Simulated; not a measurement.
**Cu2O (Cuprite): converging the G0W0 gap**

How do accuracy and time trade against each other in G0W0 on Cu2O (Cuprite)?

Calculated with an electronic-structure code; G0W0 on PBE, plane waves, PAW.

The database entry behind the starting cell differs from later determinations by our own check (0.1 to 0.3 % short, probably kX units), so it need not match the best structure at ambient conditions.

In doubt: one-shot GW on d or f shells is unsure, so the values of those runs are not to be relied on.

## Step 1: The starting structure

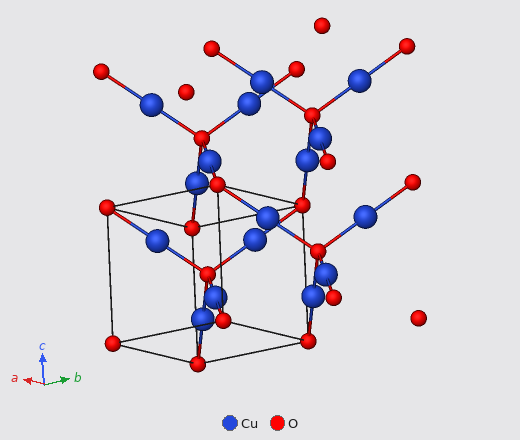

The cell as given, from a free direction (copper blue, oxygen red). 1×2×2 cells are drawn. Bonds to atoms that aren't drawn are left out. Some periodic images of atoms are drawn too.

Coordinates:

```cif
data_structure
_symmetry_space_group_name_H-M 'Pn-3m:1'
_symmetry_Int_Tables_number 224
_cell_length_a 4.2600
_cell_length_b 4.2600
_cell_length_c 4.2600
_cell_angle_alpha 90.000
_cell_angle_beta 90.000
_cell_angle_gamma 90.000
_cell_volume 77.31
loop_
_atom_site_label
_atom_site_type_symbol
_atom_site_symmetry_multiplicity
_atom_site_Wyckoff_symbol
_atom_site_fract_x
_atom_site_fract_y
_atom_site_fract_z
_atom_site_occupancy
Cu1 Cu 4 b 0.25000 0.25000 0.25000 1
O1 O 2 a 0.00000 0.00000 0.00000 1
```

The cell and positions come from the Crystallography Open Database and are kept as given unless a step says otherwise.

## Step 2: 202 empty bands, screening to 110 eV

Now the one-shot GW correction: screening in the RPA, then the self-energy of the levels asked for. This step takes hard PAW files.

Input file input.yaml:

```yaml
crystal:
  lattice:
    - [4.26, 0.0, 0.0]
    - [0.0, 4.26, 0.0]
    - [0.0, 0.0, 4.26]
  atoms:
    - { symbol: Cu, position: [0.25, 0.25, 0.25] }
    - { symbol: Cu, position: [0.25, 0.75, 0.75] }
    - { symbol: Cu, position: [0.75, 0.75, 0.25] }
    - { symbol: Cu, position: [0.75, 0.25, 0.75] }
    - { symbol: O, position: [0.0, 0.0, 0.0] }
    - { symbol: O, position: [0.5, 0.5, 0.5] }
kpoints:
  mp_grid: { grid: [4, 4, 4] }
hamiltonian:
  xc: pbe
  pseudopotentials: { kind: paw, source: dft }
scf:
  occupations: { method: fixed }
gw:
  n_empty_bands: 202
  ecut_chi: 110.0
  qp_bands: [v2, c2]
  qp_kpoints: band_edges
  screening: { model: contour_deformation }
```

Started as:

```sh
$ dft run input.yaml --threads 4 --pin off --max-ram 138240MiB --backend cuda --events-out ev --progress --plain --runs-dir out --devices 1 --max-vram 26GiB
```

Numbers of over 12 decimals in the logs are rounded to 6 here.

Log:

```text
GPUs: using 1 of 1 available (devices: 1).
Engine: dft, x86_64-unknown-linux-gnu
Pseudopotentials: kind: paw
Pseudopotential: Cu, paw, valence charge 19, recommended cutoff 700 eV (normal), Cu.paw
Pseudopotential: O, paw, valence charge 6, recommended cutoff 930 eV (normal), O.paw
Functional definition: PBE
  parameter kappa = 0.804
  parameter beta = 0.066725
  exchange = pbe_x(kappa = kappa, mu = beta*pi^2/3)
  correlation = pbe_c(beta = beta)
device memory: the entry about to start is reckoned to put 4.9 GiB on a device that reports 66.7 GiB free (of which the cap on the GPU budget leaves the run 26.0 GiB)
GPU FFT provider: cuFFT
GPU libraries: cuBLAS 13.8.2, cuFFT 12.4.0, cuSOLVER 12.3.4
Crystal: 6 atoms, lattice volume = 77.309 Å³
Basis set: ecut = 930 eV, 4945 PW (Γ)
Bands: 53, of which v1, the nominal top of the filled ones, is band 44 counted from 1 (43 counted from 0)
Symmetry: 48 space group operations
Space group: Pn-3m (ITA 224), of the structure as read, at distance tolerance 4.3e-5 Å
k-points: 10 of 64
Non-local potential: Cu, projectors of the file, l = 0: 3, l = 1: 3, l = 2: 3, l = 3: 1, l = 4: 1
Non-local potential: O, projectors of the file, l = 0: 2, l = 1: 2, l = 2: 1
PAW form: soft (Blöchl's): semilocal exchange-correlation on the pseudo side does not see the compensation charge
PAW one-centre angular grid: Cu, 590 points (default); XC on 64 Gauss nodes
PAW one-centre angular grid: O, 110 points (default); XC on 64 Gauss nodes
Initial density: superposition of atomic densities (chi_scale 0.1, normalization cell, long waves kept (reshape's long-wave potential 0.00 eV rms))
Initial wavefunctions: pseudopotential atomic-orbital guess
GPU buffer pool allocated for 110592 grid points (all kernels)
GPU transforms: local potential and band sums: pruned to the plane-wave sphere, on 45×45×45
Functional: x = pbe(κ = 0.804, μ = 0.219515), c = pbe(β = 0.066725)
SCF iter   1: F=—  HF=-27633.073300 eV  |F-HF|=—  |Δ(HF+E_count)|=         —  Δρ=6.29e-2  dr2=1.67e0  ethr=3.10e-3  ⟨swp⟩=4.4  Hψ=1497  notcnv=0  defer=64
preconditioner: auto → Resta (q_TF=auto, 2.788 Å⁻¹)  ε∞=11.3  [insulator: Δε(μ)=0.565 eV  Ē_g=9.853 eV  n_scr=26 (ndim 8)  ℏωp=31.6 eV  f_vac=0.003  ε∞_Penn≈11.3]
SCF iter   2: F=—  HF=-27632.814368 eV  |F-HF|=—  |Δ(HF+E_count)|=   2.59e-1  Δρ=2.43e-2  dr2=1.38e-1  ethr=1.89e-3  ⟨swp⟩=2.6  Hψ=946  notcnv=0  defer=65
SCF iter   3: F=—  HF=-27632.827781 eV  |F-HF|=—  |Δ(HF+E_count)|=   1.34e-2  Δρ=1.74e-2  dr2=1.36e-1  ethr=1.57e-4  ⟨swp⟩=2.1  Hψ=936  notcnv=0  defer=64
SCF iter   4: F=—  HF=-27632.817087 eV  |F-HF|=—  |Δ(HF+E_count)|=   1.07e-2  Δρ=9.18e-3  dr2=3.50e-2  ethr=1.55e-4  ⟨swp⟩=2.2  Hψ=838  notcnv=0  defer=65
SCF iter   5: F=—  HF=-27632.809720 eV  |F-HF|=—  |Δ(HF+E_count)|=   7.37e-3  Δρ=2.12e-3  dr2=2.81e-3  ethr=3.98e-5  ⟨swp⟩=2.0  Hψ=723  notcnv=0  defer=66
SCF iter   6: F=—  HF=-27632.809966 eV  |F-HF|=—  |Δ(HF+E_count)|=   2.47e-4  Δρ=3.44e-4  dr2=7.28e-5  ethr=3.20e-6  ⟨swp⟩=2.0  Hψ=770  notcnv=0  defer=66
SCF iter   7: F=—  HF=-27632.810001 eV  |F-HF|=—  |Δ(HF+E_count)|=   3.43e-5  Δρ=1.32e-4  dr2=8.11e-6  ethr=8.27e-8  ⟨swp⟩=2.4  Hψ=677  notcnv=0  defer=58
SCF iter   8: F=—  HF=-27632.810003 eV  |F-HF|=—  |Δ(HF+E_count)|=   2.23e-6  Δρ=2.07e-5  dr2=3.26e-7  ethr=9.21e-9  ⟨swp⟩=2.0  Hψ=755  notcnv=0  defer=56
SCF iter   9: F=-27632.810003 eV  HF=-27632.810003 eV  |F-HF|=4.67e-9  |Δ(HF+E_count)|=   1.50e-7  Δρ=5.25e-6  dr2=2.03e-8  ethr=1.14e-10  ⟨swp⟩=8.3  Hψ=1745  notcnv=0
SCF 1 converged in 9 iterations: F = -27632.810003 eV  dr2 = 2.03e-8
  greatest PAW one-centre occupation: 0.996 electrons in one spin orbital (limit 2), on the Cu atom at site 3 (counted from 0), in its partial waves of l = 0
device memory: the entry about to start is reckoned to put 6.2 GiB (of the 6.2 GiB reckoned in all, the device holds 0.1 GiB already) on a device that reports 66.1 GiB free (of which the cap on the GPU budget leaves the run 25.9 GiB)
NSCF: frozen V_eff on 10 k-points
the band table was solved once the SCF had ended and its energy, with any forces and stress, was formed, with the checks that follow a solve (2200 applications of the Hamiltonian). They found nothing against the state; the energy, forces and stress were not computed again (output.eigenvalues in the input reference)
device memory: the entry about to start is reckoned to put 5.9 GiB on a device that reports 66.1 GiB free (of which the cap on the GPU budget leaves the run 26.0 GiB)
NSCF: frozen V_eff on 10 k-points
G₀W₀ screening: q 1/10
[... further progress lines ...]
SCF converged after 9 iterations
Free energy (F): -27632.810003 eV
Harris-Foulkes:  -27632.810003 eV  (|F-HF|=4.67e-9)
Internal energy: -27632.810003 eV  (E = F + TS)
E sigma→0 (E₀):  -27632.810003 eV
Fermi energy:    11.228621 eV
--- Per-component energies (eV) ---
  E_band       = -1810.498434
  E_kinetic    = 2721.409542
  E_local      = -21371.868034  (includes V_loc(G=0)·N_el)
  E_nonlocal   = 2111.911634
  E_hartree    = 7911.481312
  E_xc         = -702.816233
  E_vxc        = -912.555670  (∫ρ·V_xc dr)
  E_paw        = -6052.669627  (= ΣΔE_a)
  E_vpaw       = -182.341939  (= ΣTr[D̂ρ^β])
  E_aug_tail   = 0.000553  (compensation charges beyond the density's cutoff)
  E_ewald      = -12250.259150
  E_smearing   = -0.000000  (= −TS)
  E_closure    = 0.000000  (closes the sum)
  Σ components = -27632.810003   (vs F -27632.810003, Δ=0.00e0)
--- Band table (eV; the first three rows and the last of 10) ---
  k-point 0: bands = [... 40 lower, 9.6660, 11.2286, 11.2286, 11.2286, 11.7670, 12.4311, 12.4311, 19.1389, ... 5 higher]
  k-point 1: bands = [... 40 lower, 9.6768, 9.8583, 11.0792, 11.0792, 12.2899, 13.3501, 13.8052, 18.1910, ... 5 higher]
  k-point 2: bands = [... 40 lower, 10.0290, 10.0290, 10.8345, 10.8345, 13.4795, 13.4795, 15.4322, 15.4322, ... 5 higher]
  k-point 9: bands = [... 40 lower, 10.2488, 10.6575, 10.6575, 10.6575, 13.6430, 13.6430, 13.6430, 16.0973, ... 5 higher]
--- G₀W₀: contour deformation, 8 samples at zero and on the imaginary axis and 2 off it, 64 q-points, 202 empty bands' worth ---
  eigenvalues of the whole cell's RPA ε∞ on this k-mesh (on a slab, of 1 + 4πα/V) = 11.3683, 11.3683, 11.3683; static W/v taken at q = 0 is 0.087964
  bands read: the sum over 246 bands ends inside a degenerate multiplet in 1 slot, whose members it reads at an even weight; the widest, k=6: bands 246 to 247 (counted from 1) at 1/2 each
  gw.qp_kpoints: band_edges: 8 of 10 stored k-points solved, in 1 pass; an edge of the gap read off the rows below is read off those points alone
    valence top: of the k-points left out ik 4 came nearest to being solved in a further pass, in band 43 (counted from 1, as in the quasiparticle table): it holds the edge there only if its correction is more favourable than any solved in that band by at least 0.368 eV; those differ by 0.266 eV
    conduction bottom: of the k-points left out ik 4 came nearest to being solved in a further pass, in band 46 (counted from 1, as in the quasiparticle table): it holds the edge there only if its correction is more favourable than any solved in that band by at least 1.024 eV; those differ by 0.659 eV
    ik  band        ε_KS         Σx   Σc(E_QP)       V_xc       Z   E_QP_lin       E_QP  E_QP is
     0    43     11.2286   -41.0972     6.4103   -34.5151  0.6598    11.0557    11.0568  root
     0    44     11.2286   -41.0972     6.4103   -34.5151  0.6598    11.0557    11.0568  root
     0    45     11.7670   -31.1732    -1.4348   -33.2844  0.6776    12.4558    12.4433  root
     0    46     12.4311    -6.8822    -3.4788   -10.3014  0.7700    12.3716    12.3715  root
     1    43     11.0792   -40.8218     6.3924   -34.2686  0.6567    10.9174    10.9184  root
     1    44     11.0792   -40.8218     6.3924   -34.2686  0.6567    10.9174    10.9184  root
     1    45     12.2899   -28.3765    -1.9438   -30.9788  0.6851    12.9624    12.9484  root
     1    46     13.3501   -10.0645    -3.1924   -13.2515  0.7557    13.3447    13.3447  root
     2    43     10.8345   -40.2933     6.2160   -33.9486  0.6513    10.7052    10.7058  root
     2    44     10.8345   -40.2933     6.2160   -33.9486  0.6513    10.7052    10.7058  root
     2    45     13.4795   -24.0101    -2.6823   -27.2913  0.6850    14.0940    14.0784  root
     2    46     13.4795   -24.0101    -2.6823   -27.2913  0.6850    14.0940    14.0784  root
     3    43     10.6530   -40.3874     6.7502   -33.4175  0.6484    10.4311    10.4333  root
     3    44     10.9480   -40.4299     6.3528   -33.9236  0.6542    10.7935    10.7944  root
     3    45     12.6902   -26.2695    -2.2352   -29.1233  0.6898    13.3222    13.3089  root
     3    46     13.7540   -15.2282    -3.0239   -18.5019  0.7273    14.0057    14.0037  root
     5    43     10.5711   -40.4319     6.6501   -33.6119  0.6441    10.3997    10.4011  root
     5    44     10.5711   -40.4319     6.6501   -33.6119  0.6441    10.3997    10.4011  root
     5    45     13.1262   -17.5850    -2.9196   -20.8297  0.7268    13.4548    13.4513  root
     5    46     13.1262   -17.5850    -2.9196   -20.8297  0.7268    13.4548    13.4513  root
     6    43     10.3664   -41.0719     7.3316   -33.4729  0.6377    10.0953    10.0991  root
     6    44     10.7587   -41.6639     6.5577   -35.0019  0.6464    10.6540    10.6545  root
     6    45     13.0794   -24.4896    -2.4779   -27.5563  0.6916    13.6816    13.6683  root
     6    46     14.3632   -15.4886    -3.2705   -19.0850  0.7127    14.6931    14.6891  root
     8    43     10.3777   -43.3975     6.5906   -36.8050  0.6280    10.3758    10.3758  root
     8    44     10.6295   -40.9887     7.0672   -33.6695  0.6462    10.3745    10.3776  root
     8    45     12.9807   -11.6084    -3.3863   -15.2053  0.7487    13.1925    13.1913  root
     8    46     14.4980   -14.1968    -3.5478   -18.0886  0.7108    14.8466    14.8420  root
     9    43     10.6575   -41.5718     7.2346   -34.0696  0.6459    10.3864    10.3899  root
     9    44     10.6575   -41.5718     7.2346   -34.0696  0.6459    10.3864    10.3899  root
     9    45     13.6430    -9.1943    -3.6900   -13.1023  0.7482    13.8625    13.8610  root
     9    46     13.6430    -9.1943    -3.6900   -13.1023  0.7482    13.8625    13.8610  root
```

Elapsed: 11 s, on 1 × NVIDIA H100 80GB HBM3 (shared by 3 runs) with 4 threads of AMD EPYC 7R13 (Zen 3), shared host; peak memory 1.4 GiB.

The column dr2 measures how far the density is from self-consistency, as an energy; F and HF (Harris–Foulkes) agree once it is small.

Numbers from this step:

- bands summed: 246
- RPA ε∞ on this mesh (eigenvalues): 11.37, 11.37, 11.37
- plane waves in the screening matrix: 203
- q-points in the mesh: 64
- G0W0 gap on the mesh: 1.315 eV
- k of the valence top: 0, 0, 0
- k of the conduction bottom: 0, 0, 0
- starting gap on the mesh: 0.5384 eV
- Z at the valence top: 0.6598
- Z at the conduction bottom: 0.7700
- least direct G0W0 gap on the computed points: 1.315 eV

The gap on the mesh goes from 0.54 eV to 1.31 eV, a correction of +0.78 eV, though a band edge has moved to another state.

## Step 3: 459 empty bands, screening to 190 eV

Bands and screening cutoff are moved together, since each hides the error of the other.

Changes to input.yaml since step 2:

```diff
@@ -20,4 +20,4 @@
 gw:
-  n_empty_bands: 202
-  ecut_chi: 110.0
+  n_empty_bands: 459
+  ecut_chi: 190.0
   qp_bands: [v2, c2]
```

Log:

```text
GPUs: using 1 of 1 available (devices: 1).
[...]
GPU FFT provider: cuFFT
GPU libraries: cuBLAS 13.8.2, cuFFT 12.4.0, cuSOLVER 12.3.4
Crystal: 6 atoms, lattice volume = 77.309 Å³
Basis set: ecut = 930 eV, 4945 PW (Γ)
Bands: 53, of which v1, the nominal top of the filled ones, is band 44 counted from 1 (43 counted from 0)
Symmetry: 48 space group operations
[...]
k-points: 10 of 64
[...]
GPU buffer pool allocated for 110592 grid points (all kernels)
[...]
SCF iter   1: F=—  HF=-27633.073300 eV  |F-HF|=—  |Δ(HF+E_count)|=         —  Δρ=6.29e-2  dr2=1.67e0  ethr=3.10e-3  ⟨swp⟩=4.4  Hψ=1497  notcnv=0  defer=64
[...]
SCF iter   9: F=-27632.810003 eV  HF=-27632.810003 eV  |F-HF|=4.67e-9  |Δ(HF+E_count)|=   1.50e-7  Δρ=5.25e-6  dr2=2.03e-8  ethr=1.14e-10  ⟨swp⟩=8.3  Hψ=1745  notcnv=0
SCF 1 converged in 9 iterations: F = -27632.810003 eV  dr2 = 2.03e-8
[...]
NSCF: frozen V_eff on 10 k-points
[...]
G₀W₀ screening: q 1/10
[... further progress lines ...]
SCF converged after 9 iterations
Free energy (F): -27632.810003 eV
[...]
Internal energy: -27632.810003 eV  (E = F + TS)
E sigma→0 (E₀):  -27632.810003 eV
Fermi energy:    11.228621 eV
[...]
--- Band table (eV; the first three rows and the last of 10) ---
  k-point 0: bands = [... 40 lower, 9.6660, 11.2286, 11.2286, 11.2286, 11.7670, 12.4311, 12.4311, 19.1389, ... 5 higher]
  k-point 1: bands = [... 40 lower, 9.6768, 9.8583, 11.0792, 11.0792, 12.2899, 13.3501, 13.8052, 18.1910, ... 5 higher]
  k-point 2: bands = [... 40 lower, 10.0290, 10.0290, 10.8345, 10.8345, 13.4795, 13.4795, 15.4322, 15.4322, ... 5 higher]
  k-point 9: bands = [... 40 lower, 10.2488, 10.6575, 10.6575, 10.6575, 13.6430, 13.6430, 13.6430, 16.0973, ... 5 higher]
[...]
0    43     11.2286   -41.0972     6.3273   -34.5151  0.6563    10.9713    10.9738  root
     0    44     11.2286   -41.0972     6.3273   -34.5151  0.6563    10.9713    10.9738  root
     0    45     11.7670   -31.1732    -1.5112   -33.2844  0.6726    12.3759    12.3669  root
     0    46     12.4311    -6.8822    -3.5375   -10.3014  0.7700    12.3131    12.3128  root
     1    43     11.0792   -40.8218     6.3057   -34.2686  0.6530    10.8292    10.8317  root
     1    44     11.0792   -40.8218     6.3057   -34.2686  0.6530    10.8292    10.8317  root
     1    45     12.2899   -28.3765    -2.0480   -30.9788  0.6806    12.8540    12.8443  root
     1    46     13.3501   -10.0645    -3.2426   -13.2515  0.7557    13.2946    13.2945  root
[...]
9    43     10.6575   -41.5718     7.1846   -34.0696  0.6437    10.3348    10.3398  root
     9    44     10.6575   -41.5718     7.1846   -34.0696  0.6437    10.3348    10.3398  root
     9    45     13.6430    -9.1943    -3.8254   -13.1023  0.7472    13.7258    13.7255  root
     9    46     13.6430    -9.1943    -3.8254   -13.1023  0.7472    13.7258    13.7255  root
```

Run time: 22 s. Hardware: 1 × NVIDIA H100 80GB HBM3 (shared by 3 runs) with 4 threads; peak memory 2.1 GiB.

This step gave:

```yaml
bands_summed: 503
rpa_eps_infinity_on_this_mesh_eigenvalues: 11.32, 11.32, 11.32
plane_waves_in_the_screening_matrix: 461
q_points_in_the_mesh: 64
g0w0_gap_on_the_mesh: 1.339 eV
k_of_the_valence_top: 0, 0, 0
k_of_the_conduction_bottom: 0, 0, 0
starting_gap_on_the_mesh: 0.5384 eV
z_at_the_valence_top: 0.6563
z_at_the_conduction_bottom: 0.7700
least_direct_g0w0_gap_on_the_computed_points: 1.339 eV
```

Against the run with 4×4×4 mesh, 202 empty bands, screening to 110 eV, hard PAW files, the gap moves by +0.02 eV.

## Step 4: 778 empty bands, screening to 270 eV

Changes to input.yaml since step 3:

```diff
@@ -20,4 +20,4 @@
 gw:
-  n_empty_bands: 459
-  ecut_chi: 190.0
+  n_empty_bands: 778
+  ecut_chi: 270.0
   qp_bands: [v2, c2]
```

Log:

```text
GPUs: using 1 of 1 available (devices: 1).
[...]
GPU FFT provider: cuFFT
GPU libraries: cuBLAS 13.8.2, cuFFT 12.4.0, cuSOLVER 12.3.4
Crystal: 6 atoms, lattice volume = 77.309 Å³
Basis set: ecut = 930 eV, 4945 PW (Γ)
Bands: 53, of which v1, the nominal top of the filled ones, is band 44 counted from 1 (43 counted from 0)
Symmetry: 48 space group operations
[...]
k-points: 10 of 64
[...]
1    46     13.3501   -10.0645    -3.2561   -13.2515  0.7556    13.2811    13.2809  root
[...]
9    43     10.6575   -41.5718     7.1207   -34.0696  0.6416    10.2683    10.2760  root
     9    44     10.6575   -41.5718     7.1207   -34.0696  0.6416    10.2683    10.2760  root
     9    45     13.6430    -9.1943    -3.8837   -13.1023  0.7466    13.6673    13.6672  root
     9    46     13.6430    -9.1943    -3.8837   -13.1023  0.7466    13.6673    13.6672  root
[key lines of the parts left out:]
SCF converged after 9 iterations
Free energy (F): -27632.810003 eV
Fermi energy:    11.228621 eV
```

The job ended after 39 s (1 × NVIDIA H100 80GB HBM3 (shared by 3 runs) with 4 threads; peak memory 3.2 GiB; 64 s of CPU time).

This step gave:

```yaml
bands_summed: 822
rpa_eps_infinity_on_this_mesh_eigenvalues: 11.29, 11.29, 11.29
plane_waves_in_the_screening_matrix: 751
g0w0_gap_on_the_mesh: 1.393 eV
k_of_the_valence_top: 0, 0, 0
k_of_the_conduction_bottom: 0, 0, 0
starting_gap_on_the_mesh: 0.5384 eV
least_direct_g0w0_gap_on_the_computed_points: 1.393 eV
```

Against the run with 4×4×4 mesh, 459 empty bands, screening to 190 eV, hard PAW files, the gap moves by +0.05 eV.

## Step 5: 1300 empty bands, screening to 380 eV

Changes to input.yaml since step 4:

```diff
@@ -20,4 +20,4 @@
 gw:
-  n_empty_bands: 778
-  ecut_chi: 270.0
+  n_empty_bands: 1300
+  ecut_chi: 380
   qp_bands: [v2, c2]
```

Log:

```text
GPUs: using 1 of 1 available (devices: 1).
[...]
GPU FFT provider: cuFFT
GPU libraries: cuBLAS 13.8.2, cuFFT 12.4.0, cuSOLVER 12.3.4
Crystal: 6 atoms, lattice volume = 77.309 Å³
Basis set: ecut = 930 eV, 4945 PW (Γ)
Bands: 53, of which v1, the nominal top of the filled ones, is band 44 counted from 1 (43 counted from 0)
Symmetry: 48 space group operations
[...]
k-points: 10 of 64
[...]
1    46     13.3501   -10.0645    -3.2649   -13.2515  0.7555    13.2723    13.2721  root
[...]
9    43     10.6575   -41.5718     7.0596   -34.0696  0.6396    10.2042    10.2148  root
     9    44     10.6575   -41.5718     7.0596   -34.0696  0.6396    10.2042    10.2148  root
     9    45     13.6430    -9.1943    -3.9232   -13.1023  0.7465    13.6278    13.6278  root
     9    46     13.6430    -9.1943    -3.9232   -13.1023  0.7465    13.6278    13.6278  root
[key lines of the parts left out:]
SCF converged after 9 iterations
Free energy (F): -27632.810003 eV
Fermi energy:    11.228621 eV
```

Elapsed: 70 s, on 1 × NVIDIA H100 80GB HBM3 (shared by 3 runs) with 4 threads; peak memory 6 GiB.

This step gave:

- bands summed: 1344
- RPA ε∞ on this mesh (eigenvalues): 11.27, 11.27, 11.27
- plane waves in the screening matrix: 1309
- G0W0 gap on the mesh: 1.409 eV
- k of the valence top: 0, 0, 0
- k of the conduction bottom: 0, 0, 0
- starting gap on the mesh: 0.5384 eV
- least direct G0W0 gap on the computed points: 1.409 eV

Against the run with 4×4×4 mesh, 778 empty bands, screening to 270 eV, hard PAW files, the gap moves by +0.016 eV.

(Continued in part 2 of 2.)

[Paths, hosts, dates, memory and timing lines, banners, echoed tables and standing remarks are left out of the program output.]

[Logs are printed without paths, hosts, clocks, repeated set-up lines and the standing remarks that a program may print on its own settings, such as how far it seeks lower states.]

[Runs of the session that timed out or met a known fault of the program may be left out.]

[Cells called generated may have been cut or substituted from an entry of the Crystallography Open Database or the Materials Project.]

[Hosts, paths, dates, database ids (printed as entryN), source tags and the programs' standing remarks are cut or masked in the printed files.]
